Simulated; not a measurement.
# FeCO3 (Siderite): exchange against the Hubbard U, a fit and a prediction

How does one exchange coupling of FeCO3 (Siderite) follow the Hubbard U? One row of the series is withheld as a test of the fit.

Calculated with an electronic-structure code; PBEsol with U = 4.5 eV on Fe d; plane-wave spin-polarised DFT, collinear, default PAW files, exchange couplings from one run's states.

In doubt: couplings from runs with rigid moments are approximate, which bears on exchange couplings and what follows from them; warnings of the run leave room for a lower electronic state (in some of the runs), so energies may not be the lowest and differences between runs may mislead.

### 1. The starting structure

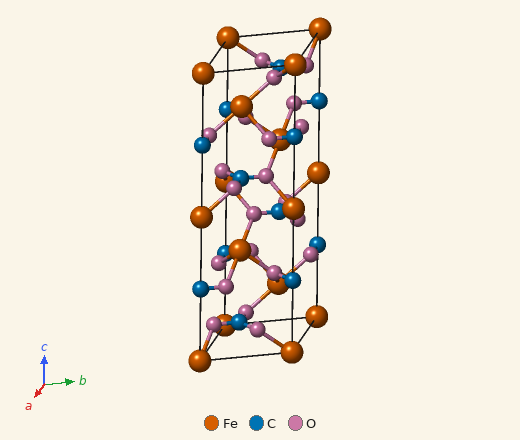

The cell as given, slightly off an axis (iron orange, carbon blue, oxygen pink). This picture shows the conventional cell, with its axes. Bonds to atoms that aren't drawn are left out. Some periodic images of atoms are drawn too.

### 2. The reference run

input.yaml

```yaml
crystal:
  lattice:
    - [2.34435, 1.3535111036, 5.1243333333]
    - [-2.34435, 1.3535111036, 5.1243333333]
    - [0.0, -2.7070222071, 5.1243333333]
  atoms:
    - { symbol: Fe, position: [0.0, 0.0, 0.0], spin: 3.5 }
    - { symbol: Fe, position: [0.5, 0.5, 0.5], spin: -3.5 }
    - { symbol: C, position: [0.25, 0.25, 0.25] }
    - { symbol: C, position: [0.75, 0.75, 0.75] }
    - { symbol: O, position: [0.5243, 0.9757, 0.25] }
    - { symbol: O, position: [0.25, 0.5243, 0.9757] }
    - { symbol: O, position: [0.9757, 0.25, 0.5243] }
    - { symbol: O, position: [0.4757, 0.0243, 0.75] }
    - { symbol: O, position: [0.75, 0.4757, 0.0243] }
    - { symbol: O, position: [0.0243, 0.75, 0.4757] }
magnetization:
  spin_polarized: true
kpoints:
  mp_grid: { grid: [8, 8, 8] }
  band_path:
    path:
      - [0.0, 0.0, 0.0]
      - [0.5, 0.5, 0.5]
      - [0.7868221229, 0.2131778771, 0.5]
      - [0.5, -0.2131778771, 0.2131778771]
      - [0.5, 0.0, 0.0]
      - [0.0, 0.0, 0.0]
      - [0.3565889385, -0.3565889385, 0.0]
    npoints: 11
hamiltonian:
  xc: pbesol
  hubbard:
    sites: [{ species: Fe, l: d, u_eff: 4.5, starting_ns: occupation_matrices }]
    projectors: ortho-atomic
scf:
  occupations: { method: fermi_dirac, width: 0.05 }
  lower_state_search: "off"
output:
  write_bands: true
  eigenstates:
    nscf_kmesh: { grid: [8, 8, 8] }
    top_band: c76
    exchange_couplings: { magnetic: [{ species: Fe }], moments: rigid }
checkpoint:
  read: ground.run
```

The run is started by

```console
$ dft run input.yaml --threads 4 --pin off --max-ram 15360MiB --backend cpu --events-out ev --progress --plain --runs-dir out
```

Numbers of over 12 decimals in the logs are rounded to 6 here.

The program printed:

```text
[...]
k-point 1 ↑: bands = [... 34 lower, 6.0551, 6.4568, 6.7152, 7.4162, 11.4178, 11.6000, 11.8570, 12.2599, ... 10 higher]
  k-point 2 ↑: bands = [... 34 lower, 6.0457, 6.4740, 6.8338, 7.3862, 11.4810, 11.5356, 11.7629, 12.4867, ... 10 higher]
  k-point 259 ↓: bands = [... 34 lower, 5.8332, 6.5215, 6.7234, 7.3607, 11.0371, 11.5853, 11.6182, 12.2414, ... 10 higher]
Occupation matrices written to <dir>
[key lines of the parts left out:]
SCF converged after 13 iterations
Magnetization: 0.0000 μB (38.0000 up, 38.0000 down)
Free energy (F): -12751.258461 eV
Fermi energy:    9.353724 eV
```

Run time: 3 min. Hardware: 4 threads of Arm Neoverse V2, shared host; peak memory 4.1 GiB.

The state is antiferromagnetic, the couplings are taken by the formula for rigid moments, and E = −Σ J_ij e_i·e_j over ordered pairs of unit vectors. The series follows the Fe–Fe pairs at 3.73 Å that are the strongest in this run (other pairs at that distance have -0.692 to -0.692 meV and are not followed). The other runs read the same saved state with another U_eff and converge it again.

### 3. The series

| U (eV) | J (meV) | mean-field temperature (K) | largest moment (μB) | cheapest rotation on the mesh | gap |
| --- | --- | --- | --- | --- | --- |
| 2.25 | -1.803 | 67.2 | 3.43 | not negative | open |
| 3.38 | -1.412 | 52.7 | 3.45 | not negative | open |
| 4.5 | -1.097 | 40.4 | 3.48 | not negative | open |
| 5.62 | ? | ? | ? | ? | ? |
| 6.75 | -0.6231 | 22.3 | 3.51 | not negative | open |

The cheapest rotation is the lowest energy of a small turn of the moments; a negative one marks a state that is not the lowest by its couplings. Wanted: J at U = 5.62 eV.

### 4. The fit

As a first guess: antiferromagnetic exchange by virtual hops, direct or through an anion, goes as t²/(U + Δ) in its simplest form, with a hopping t and an offset Δ that U does not change. Then 1/|J| is a straight line in U: 1/|J| = a + b U.

| x = U | y = 1/\|J\| | x − x̄ | y − ȳ | fit |
| --- | --- | --- | --- | --- |
| 2.25 | 0.5546 | -1.97 | -0.390 | 0.4770 |
| 3.38 | 0.7082 | -0.840 | -0.237 | 0.7453 |
| 4.5 | 0.9116 | 0.280 | -0.0332 | 1.011 |
| 6.75 | 1.605 | 2.53 | 0.660 | 1.546 |

With x̄ = 4.22 and ȳ = 0.9448, least squares gives b = Σ(x − x̄)(y − ȳ)/Σ(x − x̄)² = 0.2375 and a = ȳ − b x̄ = -0.05740. At x = 5.62 the line gives y = 1.277, so J = -0.783 meV.

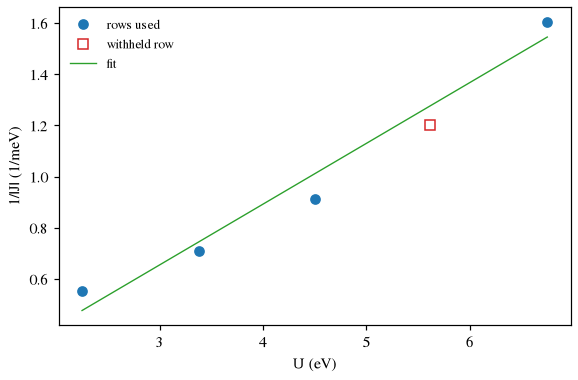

The straight-line fit, with the withheld run beside it.

### 5. Outcome

| Quantity | Value |
| --- | --- |
| J predicted by the fit | -0.783 meV |
| J of the withheld run | -0.832 meV |
| mean-field temperature of the withheld run | 30.4 K |
| largest moment of the withheld run | 3.50 μB |
| its cheapest rotation and gap | not negative, open |

In words: The fit predicts -0.783 meV, and the withheld run gave -0.832 meV: a miss of 5.9 %. The line holds the rows used within 17 % of J, so the simple law is only rough over this range. No offset Δ is read from this fit. A straight line in J itself holds these rows as well or better (within 7 %), so the series does not single out the hopping form. At constrained moments the reference run gives -0.960 meV for these pairs.

To bear in mind: Couplings at rigid moments can miss size and sign. Temperatures are mean-field values for classical spins, which lie above the model's own transition. Against total energies, these couplings put the other orders at 13 meV («ferro ++», self-consistent 8.2) a magnetic atom above «antiferro +−» (free energies at a smearing of 0.05 eV; pairs out to 11.6 Å, the last 1 Å of which moves the sums by up to 0.0014 meV; q in fractions of the reciprocal vectors of the smallest cell). The cell is a database entry; whether it is the phase that this substance takes at low temperature was not checked, so the results belong to this structure alone. The program's own search for lower states was off in the run that this rests on.

[Logs and program files are shortened in this print: banners, set-up blocks, solver, clock and traceback lines can be left out without a mark of their own.]

[Logs are printed without paths, hosts, clocks, repeated set-up lines and the standing remarks that a program may print on its own settings, such as how far it seeks lower states.]

[Hosts, paths, dates, database ids (printed as entryN), source tags and the programs' standing remarks are cut or masked in the printed files.]

[Where a cell is said to come from a database of computed structures, the database is the Materials Project.]
